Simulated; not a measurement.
# Si_O (−2) in a 80-atom cell of Al2O3 (R-3c)

Aim: the structure, spin and electronic states of Si_O in Al2O3 (R-3c) with charge −2. The model is a cell of 80 host atoms with 1 O taken out and 1 Si put in.

Program: an electronic-structure code. Level of theory: plane-wave PAW DFT, PBEsol; relaxation and single points of a defect supercell at fixed charge in a uniform background. Results are calculated unless marked as measured.

## 1. Set-up

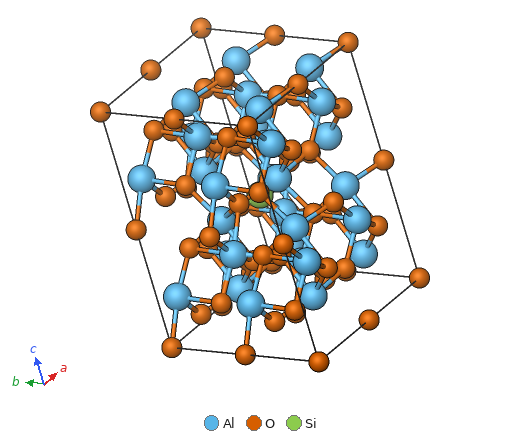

Start, viewed slightly off an axis; aluminium blue, oxygen orange, silicon green. Bonds to atoms that aren't drawn are left out. Some periodic images of atoms are drawn too.

The cell holds 80 atoms: 32 Al, 47 O and 1 Si. Cell: a = 10.278 Å, b = 10.278 Å, c = 10.278 Å, α = 55.3°, β = 55.3°, γ = 55.3°. It derives from Al2O3 (space group R-3c). Nearest the centre at fractional (0.625, 0.278, 0.472): Si49 at 0.00 Å, Al2 at 1.86 Å, Al41 at 1.86 Å, Al53 at 1.97 Å, Al54 at 1.97 Å, O16 at 2.53 Å, O80 at 2.53 Å, O58 at 2.62 Å. The cell carries charge −2.

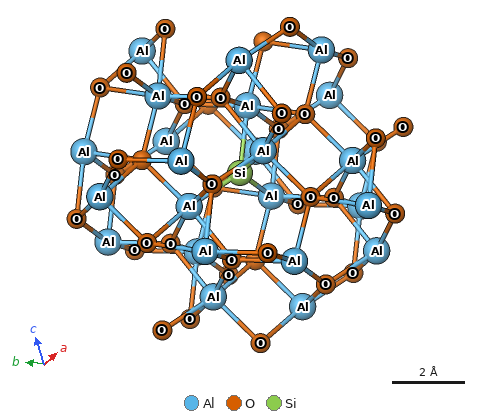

The atoms within 5 Å of the centre.

As a file:

```xyz
80
Lattice="4.7733 2.7559 8.6752 -4.7733 2.7559 8.6752 0.0000 -5.5117 8.6752" Properties=species:S:1:pos:R:3 pbc="T T T"
Al    0.0000    0.0000    8.4317
Al    0.0000    0.0000   11.0876
Al    0.0000    0.0000    1.9253
Al    0.0000    0.0000    4.5811
O     0.9268   -1.3779    5.4220
O     1.6567    0.1137    7.5908
O    -1.6567   -0.1137    5.4220
O     0.7299    1.4916    5.4220
O    -0.7299   -1.4916    7.5908
O    -0.9268    1.3779    7.5908
Al    0.0000   -2.7559   12.7694
Al    0.0000   -2.7559   15.4252
Al    0.0000   -2.7559    6.2629
Al    0.0000   -2.7559    8.9188
O     0.9268   -4.1338    9.7597
O     1.6567   -2.6422   11.9285
O    -1.6567   -2.8696    9.7597
O     0.7299   -1.2642    9.7597
O    -0.7299   -4.2475   11.9285
O    -0.9268   -1.3779   11.9285
Al   -2.3867    1.3779   12.7694
Al   -2.3867    1.3779   15.4252
Al   -2.3867    1.3779    6.2629
Al   -2.3867    1.3779    8.9188
O    -1.4598    0.0000    9.7597
O    -0.7299    1.4916   11.9285
O    -4.0434    1.2642    9.7597
O    -1.6567    2.8696    9.7597
O    -3.1166   -0.1137   11.9285
O    -3.3135    2.7559   11.9285
Al   -2.3867   -1.3779   17.1070
Al   -2.3867   -1.3779   19.7628
Al   -2.3867   -1.3779   10.6005
Al   -2.3867   -1.3779   13.2564
O    -1.4598   -2.7559   14.0973
O    -0.7299   -1.2642   16.2661
O    -4.0434   -1.4916   14.0973
O    -1.6567    0.1137   14.0973
O    -3.1166   -2.8696   16.2661
O    -3.3135    0.0000   16.2661
Al    2.3867    1.3779   12.7694
Al    2.3867    1.3779   15.4252
Al    2.3867    1.3779    6.2629
Al    2.3867    1.3779    8.9188
O     3.3135    0.0000    9.7597
O     4.0434    1.4916   11.9285
O     0.7299    1.2642    9.7597
O     3.1166    2.8696    9.7597
Si    1.6567   -0.1137   11.9285
O     1.4598    2.7559   11.9285
Al    2.3867   -1.3779   17.1070
Al    2.3867   -1.3779   19.7628
Al    2.3867   -1.3779   10.6005
Al    2.3867   -1.3779   13.2564
O     3.3135   -2.7559   14.0973
O     4.0434   -1.2642   16.2661
O     0.7299   -1.4916   14.0973
O     3.1166    0.1137   14.0973
O     1.6567   -2.8696   16.2661
O     1.4598    0.0000   16.2661
Al    0.0000    2.7559   17.1070
Al    0.0000    2.7559   19.7628
Al    0.0000    2.7559   10.6005
Al    0.0000    2.7559   13.2564
O     0.9268    1.3779   14.0973
O     1.6567    2.8696   16.2661
O    -1.6567    2.6422   14.0973
O     0.7299    4.2475   14.0973
O    -0.7299    1.2642   16.2661
O    -0.9268    4.1338   16.2661
Al    0.0000    0.0000   21.4446
Al    0.0000    0.0000   24.1004
Al    0.0000    0.0000   14.9382
Al    0.0000    0.0000   17.5940
O     0.9268   -1.3779   18.4349
O     1.6567    0.1137   20.6037
O    -1.6567   -0.1137   18.4349
O     0.7299    1.4916   18.4349
O    -0.7299   -1.4916   20.6037
O    -0.9268    1.3779   20.6037
```

The host's dielectric constants go in as inputs: (3.29, 3.29, 3.26) for the electrons alone, (9.66, 9.66, 11.75) with the ions, from a response run on this crystal (DFPT, PBEsol) at that run's own cell.

The cell's shortest repeat is 9.5 Å.

## 2. Geometry, PBEsol

Random displacements of about 0.05 Å break the site symmetry at the start, so that the relaxation can reach a distorted minimum if there is one. Forces are taken at one point at (¼, ¼, ¼). The cell holds 2 electrons more than the neutral one, with a uniform background that keeps it neutral on the whole.

The input, qm2.relax/input.yaml:

```yaml
crystal:
  lattice:
    - [2.38665266, 1.37793456, 4.33762254]
    - [-2.38665266, 1.37793456, 4.33762254]
    - [0.0, -2.75586912, 4.33762254]
  atoms:
    - { symbol: Al, position: [0.6479532, 0.6479532, 0.6479532] }
    - { symbol: Al, position: [0.8520468, 0.8520468, 0.8520468] }
    - { symbol: Al, position: [0.1479532, 0.1479532, 0.1479532] }
    - { symbol: Al, position: [0.3520468, 0.3520468, 0.3520468] }
    - { symbol: O, position: [0.44416831, 0.05583169, 0.75] }
    - { symbol: O, position: [0.94416831, 0.25, 0.55583169] }
    - { symbol: O, position: [0.05583169, 0.75, 0.44416831] }
    - { symbol: O, position: [0.75, 0.44416831, 0.05583169] }
    - { symbol: O, position: [0.25, 0.55583169, 0.94416831] }
    - { symbol: O, position: [0.55583169, 0.94416831, 0.25] }
  supercell: [2, 2, 2]
  defects: [{ substitution: { at: 48, symbol: Si } }]
total_charge: -2
basis:
  ecutwfc: 420
  xc_grid: 2
hamiltonian:
  xc: pbesol
  pseudopotentials: { kind: paw, paw: { folder: soft_1 }, xc_functional: pbe }
kpoints:
  mp_grid: { grid: [1, 1, 1], shift: [0.25, 0.25, 0.25] }
scf:
  occupations: { method: fixed }
  max_iter: 80
output:
  forces: true
  charged_corrections: { epsilon: [3.29, 3.29, 3.26], static_epsilon: [9.66, 9.66, 11.75] }
relax:
  f_tol: 0.02
  max_steps: 80
  random_displacement: { amplitude: 0.05, seed: 8097 }
checkpoint:
  write: "../qm2.relax.run"
  compress: false
  write_wavefunctions: true
  write_every: 100000
```

The run is started by

```console
$ dft run input.yaml --threads 4 --pin off --max-ram 7536MiB --backend cpu --events-out ev --progress --plain --runs-dir out
```

Numbers of over 12 decimals in the logs are rounded to 6 here.

Output:

```text
[... repeated set-up lines and file paths are left out, and long positions are rounded to six places ...]
Engine: dft, x86_64-unknown-linux-gnu
Pseudopotentials: kind: paw
Pseudopotential: Al, paw, valence charge 3, recommended cutoff 420 eV (normal), soft_1/Al.paw
Pseudopotential: O, paw, valence charge 6, recommended cutoff 420 eV (normal), soft_1/O.paw
Pseudopotential: Si, paw, valence charge 4, recommended cutoff 420 eV (normal), soft_1/Si.paw
Functional definition: PBEsol
  exchange = pbesol_x
  correlation = pbesol_c
Crystal: 80 atoms, lattice volume = 684.717 Å³
Basis set: ecut = 420 eV, 13355 PW (Γ), exchange–correlation on 144×144×144 points (8 copies of the dense FFT grid, shifted against one another)
Bands: 272, of which v1, the nominal top of the filled ones, is band 192 counted from 1 (191 counted from 0)
Symmetry: 1 space group operations
k-points: 1
Non-local potential: Al, projectors of the file, l = 0: 2, l = 1: 2, l = 2: 1
Non-local potential: O, projectors of the file, l = 0: 2, l = 1: 2, l = 2: 1
Non-local potential: Si, projectors of the file, l = 0: 2, l = 1: 2, l = 2: 1
PAW form: soft (Blöchl's): semilocal exchange-correlation on the pseudo side does not see the compensation charge
PAW frozen core: Al, regenerated for the run's functional, and the local potential with it (the file was generated under x = pbe(κ = 0.804, μ = 0.219515), c = pbe(β = 0.066725))
PAW frozen core: O, regenerated for the run's functional, and the local potential with it (the file was generated under x = pbe(κ = 0.804, μ = 0.219515), c = pbe(β = 0.066725))
PAW frozen core: Si, regenerated for the run's functional, and the local potential with it (the file was generated under x = pbe(κ = 0.804, μ = 0.219515), c = pbe(β = 0.066725))
PAW one-centre angular grid: Al, 110 points (default); XC on 64 Gauss nodes
PAW one-centre angular grid: O, 110 points (default); XC on 64 Gauss nodes
PAW one-centre angular grid: Si, 110 points (default); XC on 64 Gauss nodes
Initial density: superposition of atomic densities (chi_scale 0.1, normalization cell, long waves kept (reshape's long-wave potential 0.43 eV rms))
Initial wavefunctions: pseudopotential atomic-orbital guess
Functional: x = pbesol(κ = 0.804, μ = 0.123457), c = pbesol(β = 0.046)
SCF iter   1: F=—  HF=-43880.963029 eV  |F-HF|=—  |Δ(HF+E_count)|=         —  Δρ=1.06e-1  dr2=1.04e2  ethr=3.10e-3  ⟨swp⟩=6.0  Hψ=855  notcnv=0  defer=75
preconditioner: auto → Resta (q_TF=auto, 2.478 Å⁻¹)  ε∞=3.4  [insulator: Δε(μ)=5.899 eV  Ē_g=17.941 eV  n_scr=174 (ndim 8)  ℏωp=27.8 eV  f_vac=0.000  ε∞_Penn≈3.4]
SCF iter   2: F=—  HF=-43853.008299 eV  |F-HF|=—  |Δ(HF+E_count)|=    2.80e1  Δρ=4.23e-2  dr2=1.62e1  ethr=3.10e-3  ⟨swp⟩=3.0  Hψ=482  notcnv=0  defer=78
SCF iter   3: F=—  HF=-43848.224270 eV  |F-HF|=—  |Δ(HF+E_count)|=    4.78e0  Δρ=1.62e-2  dr2=1.89e0  ethr=3.10e-3  ⟨swp⟩=2.0  Hψ=297  notcnv=0  defer=78
SCF iter   4: F=—  HF=-43847.783310 eV  |F-HF|=—  |Δ(HF+E_count)|=   4.41e-1  Δρ=4.30e-3  dr2=1.09e-1  ethr=4.93e-4  ⟨swp⟩=3.0  Hψ=427  notcnv=0  defer=78
SCF iter   5: F=—  HF=-43847.782265 eV  |F-HF|=—  |Δ(HF+E_count)|=   1.04e-3  Δρ=1.75e-3  dr2=3.74e-2  ethr=2.85e-5  ⟨swp⟩=2.0  Hψ=416  notcnv=0  defer=78
SCF iter   6: F=—  HF=-43847.773419 eV  |F-HF|=—  |Δ(HF+E_count)|=   8.85e-3  Δρ=3.96e-4  dr2=3.00e-3  ethr=9.73e-6  ⟨swp⟩=2.0  Hψ=299  notcnv=0  defer=78
SCF iter   7: F=—  HF=-43847.773559 eV  |F-HF|=—  |Δ(HF+E_count)|=   1.40e-4  Δρ=2.96e-4  dr2=6.59e-4  ethr=7.81e-7  ⟨swp⟩=3.0  Hψ=420  notcnv=0  defer=78
SCF iter   8: F=—  HF=-43847.773459 eV  |F-HF|=—  |Δ(HF+E_count)|=   1.00e-4  Δρ=7.37e-5  dr2=4.76e-5  ethr=1.71e-7  ⟨swp⟩=2.0  Hψ=351  notcnv=0  defer=78
SCF iter   9: F=—  HF=-43847.773455 eV  |F-HF|=—  |Δ(HF+E_count)|=   4.30e-6  Δρ=3.16e-5  dr2=1.09e-5  ethr=2.60e-9  ⟨swp⟩=4.0  Hψ=774  notcnv=0
SCF iter  10: F=-43847.773452 eV  HF=-43847.773452 eV  |F-HF|=1.24e-7  |Δ(HF+E_count)|=   2.18e-6  Δρ=6.80e-6  dr2=2.69e-7  ethr=2.60e-9  ⟨swp⟩=4.0  Hψ=630  notcnv=0
SCF 1 converged in 10 iterations: F = -43847.773452 eV  dr2 = 2.69e-7
  greatest PAW one-centre occupation: 0.863 electrons in one spin orbital (limit 2), on the O atom at site 57 (counted from 0), in its partial waves of l = 0
relax step   1: F+E_penalty+E_count = -43847.77345225 eV  Δ(F+E_penalty+E_count) = +0.000e0 eV  max|allowed force component| = 9.132e0 eV/Å  Δτ_max = 0.0000 Å  (10 SCF iters, dr2 threshold 1.00e-5 eV, accepted)
[... the SCF cycles and remarks between the steps are left out from here to the last step ...]
relax step   2: F+E_penalty+E_count = -43853.71267795 eV  Δ(F+E_penalty+E_count) = -5.939e0 eV  max|allowed force component| = 2.710e0 eV/Å  Δτ_max = 0.1954 Å  (6 SCF iters, dr2 threshold 1.00e-4 eV, accepted)
relax step   3: F+E_penalty+E_count = -43855.51428601 eV  Δ(F+E_penalty+E_count) = -1.802e0 eV  max|allowed force component| = 1.061e0 eV/Å  Δτ_max = 0.2000 Å  (6 SCF iters, dr2 threshold 1.00e-4 eV, accepted)
relax step   4: F+E_penalty+E_count = -43855.88010010 eV  Δ(F+E_penalty+E_count) = -3.658e-1 eV  max|allowed force component| = 1.305e0 eV/Å  Δτ_max = 0.0744 Å  (6 SCF iters, dr2 threshold 9.91e-5 eV, accepted)
relax step   5: F+E_penalty+E_count = -43855.93680999 eV  Δ(F+E_penalty+E_count) = -5.671e-2 eV  max|allowed force component| = 1.101e-1 eV/Å  Δτ_max = 0.0489 Å  (5 SCF iters, dr2 threshold 1.00e-4 eV, accepted)
relax step   6: F+E_penalty+E_count = -43855.93850839 eV  Δ(F+E_penalty+E_count) = -1.698e-3 eV  max|allowed force component| = 9.877e-3 eV/Å  Δτ_max = 0.0121 Å  (5 SCF iters, dr2 threshold 7.57e-7 eV, accepted)
iter 1 solved again at ethr=5.49e-11 eV; its pass at ethr=3.10e-3 eV (dr2=2.11e-7 eV) is discarded
SCF iter   1: F=—  HF=-43855.938513 eV  |F-HF|=—  |Δ(HF+E_count)|=         —  Δρ=6.16e-6  dr2=2.11e-7  ethr=5.49e-11  ⟨swp⟩=1.0  Hψ=618  notcnv=0  defer=73
SCF iter   2: F=-43855.938508 eV  HF=-43855.938508 eV  |F-HF|=2.15e-9  |Δ(HF+E_count)|=   4.26e-6  Δρ=3.06e-6  dr2=5.85e-8  ethr=2.60e-11  ⟨swp⟩=2.0  Hψ=809  notcnv=0
SCF 7 converged in 2 iterations: F = -43855.938508 eV  dr2 = 5.85e-8
relax step   7: F+E_penalty+E_count = -43855.93850845 eV  Δ(F+E_penalty+E_count) = -5.688e-8 eV  max|allowed force component| = 9.892e-3 eV/Å  Δτ_max = 0.0000 Å  (2 SCF iters, accepted)
NSCF: frozen V_eff on 1 k-points
the band table was solved once a step of the walk had ended and its energy, with any forces and stress, was formed, with the checks that follow a solve (1394 applications of the Hamiltonian). They found nothing against the state; [...]
SCF converged after 2 iterations
Free energy (F): -43855.938508 eV
Harris-Foulkes:  -43855.938508 eV  (|F-HF|=2.15e-9)
Internal energy: -43855.938508 eV  (E = F + TS)
E sigma→0 (E₀):  -43855.938508 eV
Fermi energy:    12.088456 eV
--- Per-component energies (eV) ---
  E_band       = 532.754735
  E_kinetic    = 9032.212583
  E_local      = -15714.680854  (includes V_loc(G=0)·N_el)
  E_nonlocal   = 2821.391680
  E_hartree    = 6000.621456
  E_xc         = -4696.374643
  E_vxc        = -5411.072167  (∫ρ·V_xc dr)
  E_paw        = -22531.050620  (= ΣΔE_a)
  E_vpaw       = -2196.377600  (= ΣTr[D̂ρ^β])
  E_aug_tail   = 0.037370  (compensation charges beyond the density's cutoff)
  E_ewald      = -18770.398023
  E_core_change = 2.302543  (= ΣΔE_core)
  E_smearing   = -0.000000  (= −TS)
  E_closure    = 0.000000  (closes the sum)
  E_deformation_potential = -37.562941  (in the stress; not in F)
  Σ components = -43855.938508   (vs F -43855.938508, Δ=0.00e0)
--- Forces (eV/Å), atoms counted from 1 ---
  atom   1  Al    -0.00107519     0.00307704    -0.00269494
  atom   2  Al     0.00989243     0.00529843     0.00754533
  [... 13 atoms left out ...]
  atom  16  O      0.00114170     0.00028813    -0.00383135
  [... 1 atom left out ...]
  atom  18  O      0.00898968     0.00152186     0.00545006
  [... 22 atoms left out ...]
  atom  41  Al    -0.00852810    -0.00709914    -0.00509453
  [... 3 atoms left out ...]
  atom  45  O     -0.00471980    -0.00133186     0.00618119
  [... 3 atoms left out ...]
  atom  49  Si     0.00028081    -0.00100522    -0.00223242
  [... 3 atoms left out ...]
  atom  53  Al     0.00319558    -0.00313721     0.00171127
  atom  54  Al     0.00005358    -0.00488709    -0.00283416
  [... 3 atoms left out ...]
  atom  58  O     -0.00646109    -0.00605932    -0.00725064
  [... 21 atoms left out ...]
  atom  80  O     -0.00135784    -0.00072325     0.00274018
  max |Σ_I F_I| component: 3.08e-5 eV/Å
--- Charged-cell corrections in eV (Makov–Payne, q = -2.000 e, ε = [9.660, 9.660, 11.750]) ---
  F (periodic)     = -43855.938508  (uncorrected; the corrections below are reported, never added to it)
  E_corr1          = +0.915199  (monopole, q²α_M/2ε̄L, of the cell on which ε is isotropic)
  F Makov-Payne    = -43855.023310  (F + E_corr1; no measured alignment; for a localised charge, not one spread in a band: unchecked)
  no potential alignment in this run, which stands beside a crystal: run the host's input off dft write-host-input, and read the two finished runs by dft place-levels (neither reads a slab, a wire or a sheet, whose cell leaves a vacuum)
--- Band table (eV) ---
  k-point 0: bands = ["-11.6053", "-11.1023", "-10.7361", "-10.7096", [... 264 left out ...] "20.5673", "20.6007", "20.6558", "20.6919"]
--- Relaxed structure (7 steps of the walk, 7 accepted, 0 SCFs on fresh bases) ---
  F+E_penalty+E_count = -43855.93850845 eV   max|allowed force component| = 9.892e-3 eV/Å
  atoms:
    - { symbol: Al, position: [0.324621, 0.320168, 0.327080] }
    - { symbol: Al, position: [0.391346, 0.465455, 0.421748] }
    [... 13 atoms left out ...]
    - { symbol: O, position: [0.459961, 0.115167, 0.795499] }
    [... 1 atom left out ...]
    - { symbol: O, position: [0.358403, 0.214890, 0.532536] }
    [... 22 atoms left out ...]
    - { symbol: Al, position: [0.859912, 0.327587, 0.283158] }
    [... 3 atoms left out ...]
    - { symbol: O, position: [0.725244, 0.011550, 0.376257] }
    [... 3 atoms left out ...]
    - { symbol: Si, position: [0.625529, 0.296164, 0.453978] }
    [... 3 atoms left out ...]
    - { symbol: Al, position: [0.556581, 0.074113, 0.581329] }
    - { symbol: Al, position: [0.694798, 0.167989, 0.675712] }
    [... 3 atoms left out ...]
    - { symbol: O, position: [0.892721, 0.216741, 0.535010] }
    [... 21 atoms left out ...]
    - { symbol: O, position: [0.791093, 0.953962, 0.634355] }
```

It took 24 s on 4 threads of Intel Xeon Gold 6455B (Sapphire Rapids), shared host; peak memory 1.5 GiB.

The steps of the relaxation:

```csv
step,energy less that of the first step (eV),largest force component (eV/Å)
1,0.0000,9.1315
2,-5.9392,2.7104
3,-7.7408,1.0607
4,-8.1066,1.3050
5,-8.1634,0.1101
6,-8.1651,0.0099
7,-8.1651,0.0099
```

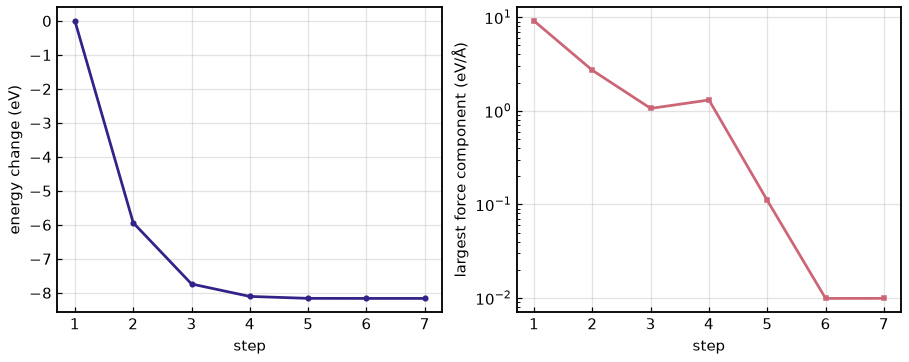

Energy and largest force along the relaxation.

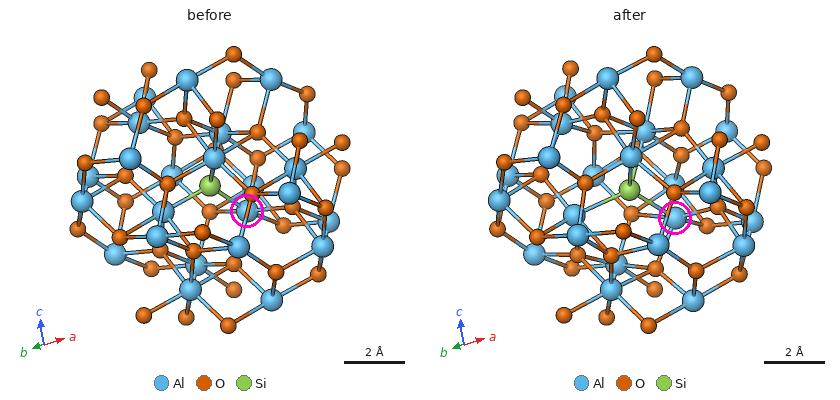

Before and after: the atoms that start within 5 Å of the centre. Al41, which moves most, is ringed if it is among them.

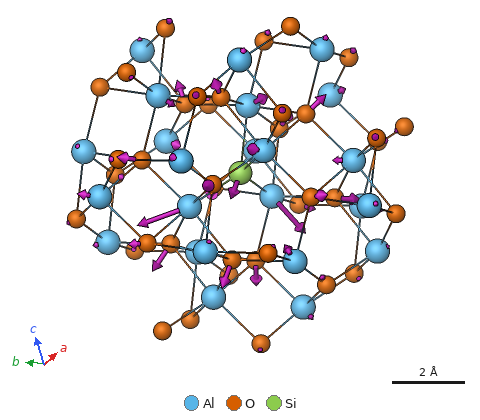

Displacements in the relaxation from the typed sites near the centre, exaggerated, the mean shift taken out; the longest in the cell stands for 0.36 Å.

The atoms that moved most (Å, from the sites as typed, ahead of the random displacement, the mean shift of all atoms taken out):

```csv
atom,dx,dy,dz,length
Al41,0.151,0.331,-0.011,0.364
Al2,-0.357,0.034,0.004,0.359
O65,-0.022,0.145,0.155,0.214
O47,-0.114,0.089,-0.153,0.210
O50,-0.034,0.201,0.040,0.207
O26,-0.155,0.129,-0.042,0.206
O58,0.107,-0.008,0.169,0.200
O18,-0.048,-0.094,-0.166,0.197
```

The largest force component ends at 0.0099 eV/Å, within the tolerance of 0.02 eV/Å. The energy fell by 8.17 eV, counted from the randomly displaced start.

Neighbours of Si49 at the end:

```csv
atom,distance (Å)
Al2,2.102
Al41,2.102
Al54,2.191
Al53,2.193
O65,2.834
O16,2.839
O47,2.839
O80,2.841
O58,2.860
O18,2.865
```

[end of part 1 of 2]

[Logs are printed without paths, hosts, clocks, repeated set-up lines and the standing remarks that a program may print on its own settings, such as how far it seeks lower states.]

[Hosts, paths, dates, database ids (printed as entryN), source tags and the programs' standing remarks are cut or masked in the printed files.]

[A defect's name tells the site on which it was built; relaxed atoms can leave that site.]

[For some hosts the program warned that the k-mesh of the response run may be too coarse for force constants and the static dielectric constant; such warnings are not shown here.]
